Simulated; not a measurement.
# The crystal structure of SiO₂

SiO₂ in the tetragonal space group I4₁22, with a = 5.648 Å and c = 11.243 Å. Cell and atoms were relaxed with PBEsol.

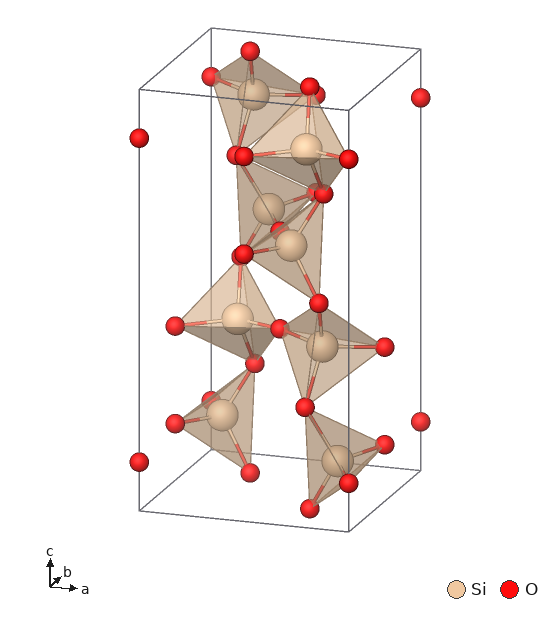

The Si atoms sit inside the shaded polyhedra. The frame is the conventional cell.

Each Si has four O neighbours, 1.62–1.63 Å away, at the corners of a distorted tetrahedron. The SiO₄ tetrahedra share corners with one another. Each O is bound to two Si. Taken together, the bonds run through the whole crystal in three dimensions.

The conventional cell holds 8 formula units in 358.6 Å³, which makes a density of 2.23 g/cm³. SiO₂ normally takes another structure (P3₁21).

Run time: 41 s on 4 threads of Arm Neoverse V2, shared host (cell relaxation, PBEsol, SiO2, 12 atoms, k-mesh 6×6×6, cutoff 600 eV).
